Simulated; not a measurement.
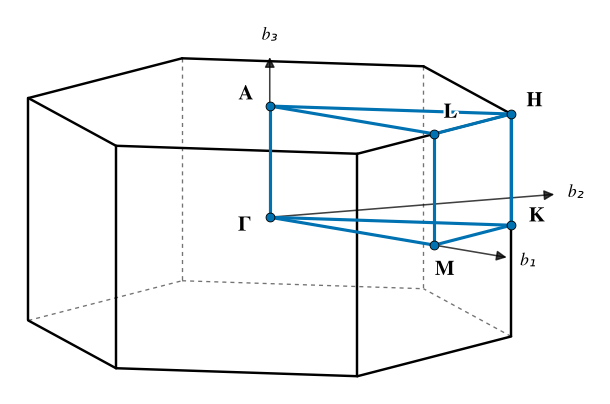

The figure shows the first Brillouin zone with its special points and a band path. Crystal: Er, coordinates from a relaxation at fixed volume with DFT r2SCAN, scalar-relativistic, plane waves, PAW. Geometry calculated from the standardised cell; symmetry tolerance 0.002 Å.

Labels and path follow the convention of Hinuma et al. (2017), as computed by seekpath; the arrows show the directions of the reciprocal primitive vectors b₁, b₂, b₃.

Which Bravais lattice has this zone?

A primitive hexagonal lattice (hP; extended symbol hP2). The zone is a hexagonal prism in its combinatorial type: 8 faces (6 with 4 edges, 2 with 6 edges), 18 edges, 12 vertices.

In which order does the conventional band path visit the special points?

Γ–M–K–Γ–A–L–H–A | L–M | H–K

Cost: a run of the r2SCAN fixed-volume relaxation behind this (2 atoms in its input) took 2.3 min on 2 threads (processor not recorded). The program was a development build.
